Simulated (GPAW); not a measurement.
# LiBr: ε₂ on two meshes of k-points

LiBr, cubic, space group Fm3̄m (No. 225), with a = 5.501 Å. Two runs with LDA in GPAW differ in the mesh of k-points alone. The plot shows ε₂, with Lorentzian lines of 0.20 eV full width.

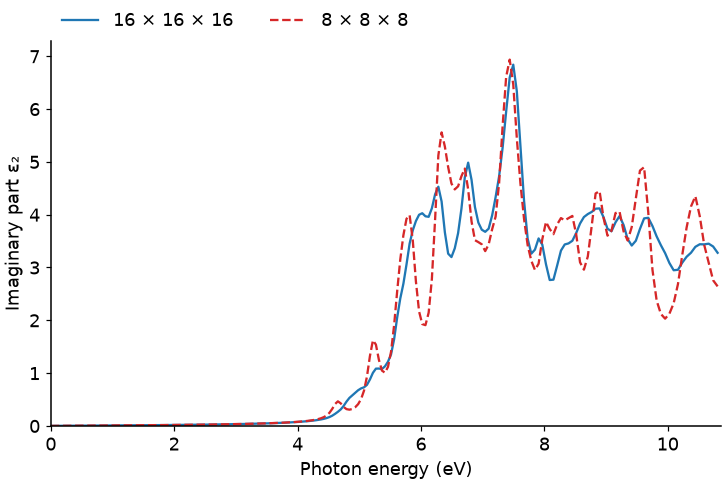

The two curves differ by up to 30 % of the tallest peak. What differs between the meshes belongs to the sampling, not to the crystal: with few points each transition shows as a line of its own. The finer curve still shows ripples too, so it isn't settled either. The dielectric constant ε∞ is less sensitive: 3.27 on both meshes.

Values given without a source come from calculations.

Wall times in the study that this comes from, which may hold more runs than are used here (GPAW, LDA, LiBr, 2 atoms, cutoff 450 eV), all on 1 thread of Arm Neoverse V1, shared host:

| run | k-mesh | local-field cutoff | wall time |
| --- | --- | --- | --- |
| SCF | 7×7×7 | – | 2.9 s |
| states at fixed density | 16×16×16 | – | 55 s |
| dielectric function | 16×16×16 | 50 eV | 7.8 s |
| states at fixed density | 8×8×8 | – | 12 s |
| dielectric function | 8×8×8 | 50 eV | 2.9 s |

Each time is that of one step. Some steps read the files of earlier runs, which need not all be listed here.
